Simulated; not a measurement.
# BGeNH (doublet): correlated methods under varied settings

What do other methods and options give for BGeNH (doublet) at this geometry, and how long do they take?

Computed with an electronic-structure code, Gaussian basis. Level: the settings change from run to run.

18 further runs of the same task are left out: 7 that didn't finish, 11 set aside as unsound or not needed.

## (1) What is computed

The geometry is a PBE0/def2-TZVP stationary point (not a proven minimum). No spin-orbit coupling is included. The filled d shell of Ge may be among the frozen orbitals whatever the setting's name suggests; the logs give the count.

4 atoms, charge 0, spin multiplicity 2.

Atoms are counted from 1 here; the program's logs count them from 0.

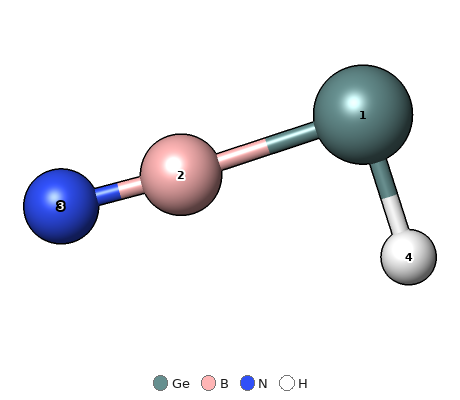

The geometry (germanium teal, boron pink, nitrogen blue, hydrogen white); atoms are numbered from 1 in the order of the file.

## (2) NEVPT2(7,6)/STO-3G

Contents of in.yaml:

```yaml
crystal:
  periodic: [false, false, false]
  atoms:
    - {symbol: Ge, position_ang: [0.000000, -0.030376, 0.698274]}
    - {symbol: B, position_ang: [0.000000, 0.043546, -1.332114]}
    - {symbol: N, position_ang: [0.000000, 0.011842, -2.646111]}
    - {symbol: H, position_ang: [0.000000, 1.557476, 0.736277]}
basis:
  gaussian: {orbitals: STO-3G}
magnetization: {spin_polarized: false, initial_magnetization: 1}
correlation: {method: sc_nevpt2, electrons: outside_noble_gas, active_space: {window: {electrons: 7, orbitals: 6}}}
accuracy: high
```

Started as:

```bash
dft run in.yaml --threads 1 --pin off --events-out ev --progress --plain --max-ram 2393MiB
```

The program printed:

```text
Functional definition: HF
  name "HF"
  cite "Fock, Z. Phys. 61, 126 (1930) doi:10.1007/BF01340294"
  parent pbe
  exchange = exact_x
  correlation = 0
427 factors; integrals over basis functions are off by at most 4.5e-9 eV
mean field evaluation 1: about -57955.9538 eV, gradient 4.7e1 eV
mean field evaluation 2: about -57955.9786 eV, gradient 4.7e1 eV
mean field evaluation 4: about -57964.6055 eV, gradient 1.5e1 eV
mean field evaluation 8: about -57966.2930 eV, gradient 8.8e0 eV
mean field evaluation 16: about -57968.5963 eV, gradient 5.1e-3 eV
mean field evaluation 32: about -57964.3268 eV, gradient 5.8e-6 eV
mean field evaluation 64: about -57961.5903 eV, gradient 1.8e-5 eV
mean field evaluation 96: about -57968.5914 eV, gradient 3.8e-1 eV
mean field evaluation 128: about -57968.1474 eV, gradient 4.9e0 eV
mean field evaluation 160: about -57964.5798 eV, gradient 1.5e1 eV
mean field -57968.59443482 eV, -2130.3065529552 hartree, gradient 2.9e-8 eV, S^2 0.750000; 15 other end points of the search recorded, 0 dependent functions left out
reference -57968.59443482 eV, -2130.3065529552 hartree; 23, 22 occupied and 6, 7 virtual orbitals, 427 factors
state -57970.49892049 eV, -2130.3765415124 hartree
state -57970.49892049 eV, -2130.3765415124 hartree; corrected -57971.95272096 eV, -2130.4299676943 hartree
state -57970.08878030 eV, -2130.3614691386 hartree
state -57970.08878030 eV, -2130.3614691386 hartree; corrected -57972.06095970 eV, -2130.4339453946 hartree
state -57970.08878030 eV, -2130.3614691386 hartree; corrected -57972.06095970 eV, -2130.4339453946 hartree
state -57970.41565099 eV, -2130.3734814148 hartree
state -57970.41565099 eV, -2130.3734814148 hartree; corrected -57972.16838016 eV, -2130.4378930238 hartree
state -57970.41565099 eV, -2130.3734814148 hartree; corrected -57972.16838016 eV, -2130.4378930238 hartree
the orbitals are reached from a further start. From the first start the search ends at -57970.49883723 eV, -2130.3765384527 hartree
WARN: the results are in doubt because another end's mean lies 0.083 eV lower, and its corrected mean 0.216 eV higher
Total energy: -57972.16838016 eV, -2130.4378930238 hartree
In doubt: another end's mean lies 0.083 eV lower, and its corrected mean 0.216 eV higher
```

Run time: 6.5 s. Hardware: 1 thread of Arm Neoverse V1, shared host.

From the report: 152 determinants; active occupations 1.99, 1.99, 1.90, 0.98, 0.11, 0.03. The program marks this result as in doubt; its last lines say why.

## (3) HF/STO-3G

Contents of in.yaml:

```yaml
crystal:
  periodic: [false, false, false]
  atoms:
    - {symbol: Ge, position_ang: [0.000000, -0.030376, 0.698274]}
    - {symbol: B, position_ang: [0.000000, 0.043546, -1.332114]}
    - {symbol: N, position_ang: [0.000000, 0.011842, -2.646111]}
    - {symbol: H, position_ang: [0.000000, 1.557476, 0.736277]}
basis:
  gaussian: {orbitals: STO-3G, point_charges: [{charge: -1.00, position_ang: [2.688, 0.748, 0.338]}]}
magnetization: {spin_polarized: true, initial_magnetization: 1}
hamiltonian: {xc: hf}
output: {forces: true, orbitals: {seedname: orbitals}}
```

Same command.

The program printed:

```text
Functional definition: HF
  name "HF"
  cite "Fock, Z. Phys. 61, 126 (1930) doi:10.1007/BF01340294"
  parent pbe
  exchange = exact_x
  correlation = 0
322 factors; integrals over basis functions are off by at most 1.0e-4 eV
mean field evaluation 1: about -57956.0426 eV, gradient 3.6e1 eV
mean field evaluation 2: about -57956.0518 eV, gradient 3.6e1 eV
mean field evaluation 4: about -57966.1379 eV, gradient 9.7e0 eV
mean field evaluation 8: about -57967.3967 eV, gradient 2.9e0 eV
mean field evaluation 16: about -57969.9446 eV, gradient 8.4e-2 eV
mean field evaluation 32: about -57969.8480 eV, gradient 3.0e-1 eV
mean field evaluation 64: about -57969.5278 eV, gradient 9.1e-1 eV
mean field evaluation 96: about -57965.6787 eV, gradient 9.7e0 eV
mean field evaluation 128: about -57969.9309 eV, gradient 3.0e-1 eV
mean field evaluation 160: about -57968.8912 eV, gradient 4.4e-1 eV
mean field evaluation 192: about -57968.4280 eV, gradient 5.0e-1 eV
mean field evaluation 224: about -57966.8087 eV, gradient 3.5e0 eV
mean field evaluation 256: about -57964.4574 eV, gradient 3.6e0 eV
mean field evaluation 288: about -57961.2630 eV, gradient 1.3e1 eV
mean field evaluation 320: about -57969.5594 eV, gradient 1.3e0 eV
mean field evaluation 352: about -57967.1960 eV, gradient 7.4e-1 eV
mean field -57969.94057398 eV, -2130.3560226566 hartree, gradient 9.1e-6 eV, S^2 1.005553; 3 other end points of the search recorded, 0 dependent functions left out
the calculation of the forces begins
reference -57969.94057398 eV, -2130.3560226566 hartree; 23, 22 occupied and 6, 7 virtual orbitals, 322 factors
Total energy: -57969.94057398 eV, -2130.3560226566 hartree
Atom 0 at     0.000000    -0.030376     0.698274 Å, force     1.174562     2.760750    -1.721470 eV/Å
Atom 1 at     0.000000     0.043546    -1.332114 Å, force     0.117304    -0.122086     2.809600 eV/Å
Atom 2 at     0.000000     0.011842    -2.646111 Å, force    -0.094076    -0.037177    -1.348225 eV/Å
Atom 3 at     0.000000     1.557476     0.736277 Å, force    -0.170445    -2.205059     0.096368 eV/Å
Dipole moment:     0.258405     0.108216     0.557576 e Å
```

It took 1.6 s on 1 thread of Arm Neoverse V1, shared host.

From the report: ⟨S²⟩ of the determinant 1.006 (pure doublet: 0.75).

## (4) BCCD(T)/STO-3G

Contents of in.yaml:

```yaml
crystal:
  periodic: [false, false, false]
  atoms:
    - {symbol: Ge, position_ang: [0.000000, -0.030376, 0.698274]}
    - {symbol: B, position_ang: [0.000000, 0.043546, -1.332114]}
    - {symbol: N, position_ang: [0.000000, 0.011842, -2.646111]}
    - {symbol: H, position_ang: [0.000000, 1.557476, 0.736277]}
basis:
  gaussian: {orbitals: STO-3G, point_charges: [{charge: -0.50, position_ang: [3.604, 0.469, -0.123]}]}
magnetization: {spin_polarized: false, initial_magnetization: 1}
hamiltonian: {xc: {name: B3LYP}}
correlation: {method: bccd_t, electrons: outside_noble_gas}
```

Launched as before.

The program printed:

```text
Functional definition: B3LYP
  name "B3LYP"
  cite "Stephens, Devlin, Chabalowski & Frisch, J. Phys. Chem. 98, 11623 (1994) doi:10.1021/j100096a001"
  cite "Becke, Phys. Rev. A 38, 3098 (1988) doi:10.1103/PhysRevA.38.3098"
  cite "Lee, Yang & Parr, Phys. Rev. B 37, 785 (1988) doi:10.1103/PhysRevB.37.785"
  cite "Vosko, Wilk & Nusair, Can. J. Phys. 58, 1200 (1980) doi:10.1139/p80-159"
  parameter a0 = 0.2
  parameter ax = 0.72
  parameter ac = 0.81
  exchange = (1 - a0 - ax)*slater_x + ax*b88_x + a0*exact_x
  correlation = (1 - ac)*vwn_rpa_c + ac*lyp_c
322 factors; integrals over basis functions are off by at most 1.0e-4 eV
mean field evaluation 1: about -57868.7005 eV, gradient 1.8e2 eV
mean field evaluation 2: about -57868.6889 eV, gradient 1.8e2 eV
mean field evaluation 4: about -57474.6859 eV, gradient 2.1e2 eV
mean field evaluation 8: about -58005.3655 eV, gradient 4.5e1 eV
mean field evaluation 16: about -58015.9316 eV, gradient 1.8e-3 eV
mean field evaluation 32: about -58004.4857 eV, gradient 2.9e1 eV
mean field evaluation 64: about -58011.1834 eV, gradient 1.5e1 eV
mean field -58015.93158367 eV, -2132.0461610891 hartree, gradient 4.8e-6 eV, S^2 0.750000; 6 other end points of the search recorded, 0 dependent functions left out
mean field evaluation 96: about -57965.3098 eV, gradient 9.3e0 eV
mean field evaluation 128: about -57969.0453 eV, gradient 5.3e-1 eV
mean field evaluation 160: about -57967.8854 eV, gradient 1.4e0 eV
mean field evaluation 192: about -57966.8262 eV, gradient 6.4e0 eV
16 core orbitals not correlated, not the lowest: weight in the atoms' cores, before any rotation towards them, 0.912 or more for the frozen orbitals, at most 0.013 for the correlated occupied ones
reference -57967.19587136 eV, -2130.2551566960 hartree; 7, 6 occupied and 6, 7 virtual orbitals, 322 factors
second order -3.84143010 eV of doubles, -0.33330941 eV of singles
cycle   1  -4.21583297 eV  change   -4.1e-2 eV  update   1.2e-1
cycle   2  -4.49151575 eV  change   -2.8e-1 eV  update   5.6e-2
cycle   3  -4.62994567 eV  change   -1.4e-1 eV  update   2.3e-2
cycle   4  -4.65831649 eV  change   -2.8e-2 eV  update   1.1e-2
cycle   5  -4.66301465 eV  change   -4.7e-3 eV  update   5.9e-3
cycle   6  -4.66395544 eV  change   -9.4e-4 eV  update   3.1e-3
cycle   7  -4.66410113 eV  change   -1.5e-4 eV  update   2.0e-3
cycle   8  -4.66441983 eV  change   -3.2e-4 eV  update   1.5e-3
cycle   9  -4.66460065 eV  change   -1.8e-4 eV  update   1.3e-3
cycle  10  -4.66446623 eV  change    1.3e-4 eV  update   1.1e-3
cycle  11  -4.66434540 eV  change    1.2e-4 eV  update   9.3e-4
cycle  12  -4.66431675 eV  change    2.9e-5 eV  update   8.7e-4
cycle  13  -4.66410771 eV  change    2.1e-4 eV  update   8.7e-4
cycle  14  -4.66396837 eV  change    1.4e-4 eV  update   8.6e-4
cycle  15  -4.66378375 eV  change    1.8e-4 eV  update   8.6e-4
cycle  16  -4.66377736 eV  change    6.4e-6 eV  update   8.6e-4
cycle  17  -4.66375432 eV  change    2.3e-5 eV  update   8.6e-4
cycle  18  -4.66377377 eV  change   -1.9e-5 eV  update   8.6e-4
cycle  19  -4.66378714 eV  change   -1.3e-5 eV  update   8.6e-4
cycle  20  -4.66379159 eV  change   -4.5e-6 eV  update   8.6e-4
cycle  21  -4.66521712 eV  change   -1.4e-3 eV  update   8.3e-4
cycle  22  -4.66645952 eV  change   -1.2e-3 eV  update   6.2e-4
cycle  23  -4.66563510 eV  change    8.2e-4 eV  update   3.9e-4
cycle  24  -4.66600809 eV  change   -3.7e-4 eV  update   2.4e-4
cycle  25  -4.66576767 eV  change    2.4e-4 eV  update   1.9e-4
cycle  26  -4.66579533 eV  change   -2.8e-5 eV  update   1.6e-4
cycle  27  -4.66591581 eV  change   -1.2e-4 eV  update   1.5e-4
cycle  28  -4.66589916 eV  change    1.7e-5 eV  update   1.4e-4
cycle  29  -4.66590520 eV  change   -6.0e-6 eV  update   1.4e-4
cycle  30  -4.66592349 eV  change   -1.8e-5 eV  update   1.4e-4
cycle  31  -4.66596328 eV  change   -4.0e-5 eV  update   1.4e-4
cycle  32  -4.66593857 eV  change    2.5e-5 eV  update   1.3e-4
cycle  33  -4.66594667 eV  change   -8.1e-6 eV  update   1.2e-4
cycle  34  -4.66591803 eV  change    2.9e-5 eV  update   7.4e-5
cycle  35  -4.66585820 eV  change    6.0e-5 eV  update   4.3e-5
cycle  36  -4.66586280 eV  change   -4.6e-6 eV  update   2.5e-5
cycle  37  -4.66583582 eV  change    2.7e-5 eV  update   1.7e-5
cycle  38  -4.66584013 eV  change   -4.3e-6 eV  update   8.8e-6
perturbative correction -0.15335141 eV, -0.0056355604 hartree
Total energy: -57972.01506290 eV, -2130.4322587185 hartree
```

It took 6.5 s on 1 thread of Arm Neoverse V1, shared host.

From the report: correlation -4.8192 eV; largest double amplitude 0.13.

## (5) BCCD(T) on UHF/cc-pVDZ

Contents of in.yaml:

```yaml
crystal:
  periodic: [false, false, false]
  atoms:
    - {symbol: Ge, position_ang: [0.000000, -0.030376, 0.698274]}
    - {symbol: B, position_ang: [0.000000, 0.043546, -1.332114]}
    - {symbol: N, position_ang: [0.000000, 0.011842, -2.646111]}
    - {symbol: H, position_ang: [0.000000, 1.557476, 0.736277]}
basis:
  gaussian: {orbitals: cc-pVDZ}
magnetization: {spin_polarized: true, initial_magnetization: 1}
correlation: {method: bccd_t, electrons: outside_noble_gas}
```

Launched as before.

The program printed:

```text
Functional definition: HF
  name "HF"
  cite "Fock, Z. Phys. 61, 126 (1930) doi:10.1007/BF01340294"
  parent pbe
  exchange = exact_x
  correlation = 0
640 factors; integrals over basis functions are off by at most 1.1e-3 eV
mean field evaluation 1: about -58627.3092 eV, gradient 3.7e1 eV
mean field evaluation 2: about -58627.3926 eV, gradient 3.7e1 eV
mean field evaluation 4: about -58636.0443 eV, gradient 7.6e0 eV
mean field evaluation 8: about -58637.2634 eV, gradient 3.3e0 eV
mean field evaluation 16: about -58639.2222 eV, gradient 4.8e-1 eV
mean field evaluation 32: about -58639.2338 eV, gradient 2.3e-6 eV
mean field evaluation 64: about -58636.9452 eV, gradient 1.3e0 eV
mean field evaluation 96: about -58636.8452 eV, gradient 8.4e-1 eV
mean field evaluation 128: about -58639.2338 eV, gradient 1.1e-2 eV
mean field evaluation 160: about -58633.0072 eV, gradient 1.3e1 eV
mean field evaluation 192: about -58638.8168 eV, gradient 1.5e-5 eV
mean field evaluation 224: about -58638.7487 eV, gradient 3.3e0 eV
mean field evaluation 256: about -58633.3195 eV, gradient 1.2e1 eV
mean field evaluation 288: about -58639.2242 eV, gradient 2.9e-1 eV
mean field evaluation 320: about -58630.9167 eV, gradient 3.0e1 eV
mean field evaluation 352: about -58638.1629 eV, gradient 6.0e-1 eV
mean field evaluation 384: about -58639.2315 eV, gradient 1.5e-1 eV
mean field evaluation 416: about -58638.8572 eV, gradient 2.7e-1 eV
mean field evaluation 448: about -58633.5685 eV, gradient 2.6e1 eV
mean field evaluation 480: about -58638.7698 eV, gradient 1.1e0 eV
mean field evaluation 512: about -58638.5381 eV, gradient 2.8e0 eV
mean field evaluation 544: about -58637.9170 eV, gradient 1.8e0 eV
mean field evaluation 576: about -58637.6446 eV, gradient 2.2e-2 eV
mean field evaluation 608: about -58637.5417 eV, gradient 4.4e-2 eV
mean field evaluation 640: about -58638.0451 eV, gradient 4.3e-1 eV
mean field evaluation 672: about -58638.1576 eV, gradient 2.1e0 eV
mean field evaluation 704: about -58638.0669 eV, gradient 5.5e-1 eV
mean field evaluation 736: about -58637.8865 eV, gradient 3.0e0 eV
mean field evaluation 768: about -58638.2930 eV, gradient 2.8e0 eV
mean field evaluation 800: about -58633.3133 eV, gradient 2.6e1 eV
mean field evaluation 832: about -58638.8168 eV, gradient 2.6e-4 eV
mean field evaluation 864: about -58638.3383 eV, gradient 7.1e-1 eV
mean field evaluation 896: about -58636.4333 eV, gradient 2.6e0 eV
mean field evaluation 928: about -58637.2343 eV, gradient 8.4e-1 eV
mean field evaluation 960: about -58637.8132 eV, gradient 1.5e0 eV
mean field evaluation 992: about -58638.0585 eV, gradient 5.3e-1 eV
mean field evaluation 1024: about -58638.0232 eV, gradient 5.2e-1 eV
mean field evaluation 1056: about -58637.7708 eV, gradient 3.0e0 eV
mean field evaluation 1088: about -58639.2256 eV, gradient 9.0e-3 eV
mean field evaluation 1120: about -58638.1857 eV, gradient 2.1e-2 eV
mean field evaluation 1152: about -58635.5406 eV, gradient 1.1e0 eV
mean field evaluation 1184: about -58634.4670 eV, gradient 1.0e1 eV
mean field evaluation 1216: about -58637.6053 eV, gradient 5.4e-1 eV
mean field evaluation 1248: about -58634.8945 eV, gradient 4.0e0 eV
mean field evaluation 1280: about -58638.1159 eV, gradient 6.6e0 eV
mean field evaluation 1312: about -58638.8168 eV, gradient 4.1e-4 eV
mean field evaluation 1344: about -58638.3832 eV, gradient 3.9e-3 eV
mean field evaluation 1376: about -58638.1757 eV, gradient 2.4e-1 eV
mean field evaluation 1408: about -58634.5573 eV, gradient 9.2e0 eV
mean field evaluation 1440: about -58637.9145 eV, gradient 1.3e0 eV
mean field evaluation 1472: about -58638.1812 eV, gradient 2.0e0 eV
mean field evaluation 1504: about -58637.6454 eV, gradient 1.1e-3 eV
mean field evaluation 1536: about -58637.5097 eV, gradient 1.7e-1 eV
mean field evaluation 1568: about -58637.8137 eV, gradient 1.5e0 eV
mean field evaluation 1600: about -58638.0764 eV, gradient 4.4e-1 eV
mean field evaluation 1632: about -58638.2909 eV, gradient 4.7e-1 eV
mean field -58639.23380217 eV, -2154.9520951296 hartree, gradient 2.4e-6 eV, S^2 1.123314; 25 other end points of the search recorded, 0 dependent functions left out
determinant -58639.23380217 eV, -2154.9520951296 hartree, with singles and doubles -58647.52302158 eV, -2155.2567183244 hartree
determinant -58638.89122160 eV, -2154.9395055257 hartree, with singles and doubles -58647.09349312 eV, -2155.2409334445 hartree
determinant -58638.81684892 eV, -2154.9367723801 hartree, with singles and doubles -58647.16767867 eV, -2155.2436597132 hartree
determinant -58638.38318935 eV, -2154.9208356849 hartree, with singles and doubles -58646.51819871 eV, -2155.2197917647 hartree
determinant -58638.18574364 eV, -2154.9135796891 hartree, with singles and doubles -58646.08577728 eV, -2155.2039005703 hartree
determinant -58637.94869345 eV, -2154.9048682552 hartree, with singles and doubles -58646.62007510 eV, -2155.2235356530 hartree
determinant -58637.64539495 eV, -2154.8937222410 hartree, with singles and doubles -58645.70527655 eV, -2155.1899174265 hartree
determinant -58637.53659409 eV, -2154.8897238831 hartree, with singles and doubles -58645.62422547 eV, -2155.1869388542 hartree
determinant -58637.51247146 eV, -2154.8888373926 hartree, with singles and doubles -58645.63478307 eV, -2155.1873268388 hartree
determinant -58639.23380217 eV, -2154.9520951296 hartree, with singles and doubles -58647.55306507 eV, -2155.2578224021 hartree
determinant -58638.89122160 eV, -2154.9395055257 hartree, with singles and doubles -58647.15553091 eV, -2155.2432132910 hartree
determinant -58638.81684892 eV, -2154.9367723801 hartree, with singles and doubles -58647.16914425 eV, -2155.2437135723 hartree
16 core orbitals not correlated: weight in the atoms' cores, before any rotation towards them, 0.999 or more for the frozen orbitals, at most 0.000 for the correlated occupied ones
reference -58639.23380217 eV, -2154.9520951296 hartree; 7, 6 occupied and 37, 38 virtual orbitals, 640 factors
second order -6.86833867 eV of doubles, -0.00000000 eV of singles
cycle   1  -8.29424196 eV  change    2.5e-2 eV  update   3.6e-2
cycle   2  -8.31053339 eV  change   -1.6e-2 eV  update   1.5e-2
cycle   3  -8.29237688 eV  change    1.8e-2 eV  update   1.1e-2
cycle   4  -8.28299352 eV  change    9.4e-3 eV  update   7.5e-3
cycle   5  -8.28501013 eV  change   -2.0e-3 eV  update   4.7e-3
cycle   6  -8.28604934 eV  change   -1.0e-3 eV  update   2.9e-3
cycle   7  -8.28606112 eV  change   -1.2e-5 eV  update   2.1e-3
cycle   8  -8.28645228 eV  change   -3.9e-4 eV  update   1.7e-3
cycle   9  -8.28677083 eV  change   -3.2e-4 eV  update   1.5e-3
cycle  10  -8.28685067 eV  change   -8.0e-5 eV  update   1.3e-3
cycle  11  -8.28728600 eV  change   -4.4e-4 eV  update   1.1e-3
cycle  12  -8.28712380 eV  change    1.6e-4 eV  update   9.1e-4
cycle  13  -8.28712008 eV  change    3.7e-6 eV  update   7.2e-4
cycle  14  -8.28700570 eV  change    1.1e-4 eV  update   5.4e-4
cycle  15  -8.28698505 eV  change    2.1e-5 eV  update   3.8e-4
cycle  16  -8.28692921 eV  change    5.6e-5 eV  update   2.6e-4
cycle  17  -8.28690709 eV  change    2.2e-5 eV  update   1.7e-4
cycle  18  -8.28700372 eV  change   -9.7e-5 eV  update   1.1e-4
cycle  19  -8.28702304 eV  change   -1.9e-5 eV  update   5.2e-5
cycle  20  -8.28704966 eV  change   -2.7e-5 eV  update   2.6e-5
cycle  21  -8.28705449 eV  change   -4.8e-6 eV  update   1.4e-5
cycle  22  -8.28706024 eV  change   -5.8e-6 eV  update   8.3e-6
cycle  23  -8.28706403 eV  change   -3.8e-6 eV  update   5.3e-6
perturbative correction -0.37669356 eV, -0.0138432330 hartree
Total energy: -58647.89755976 eV, -2155.2704823484 hartree
```

Run time: 73 s. Hardware: 1 thread of Arm Neoverse V1, shared host.

From the report: ⟨S²⟩ of the determinant 1.123 (pure doublet: 0.75); correlation -8.6638 eV; largest double amplitude 0.08.

(Continued in part 2 of 2.)
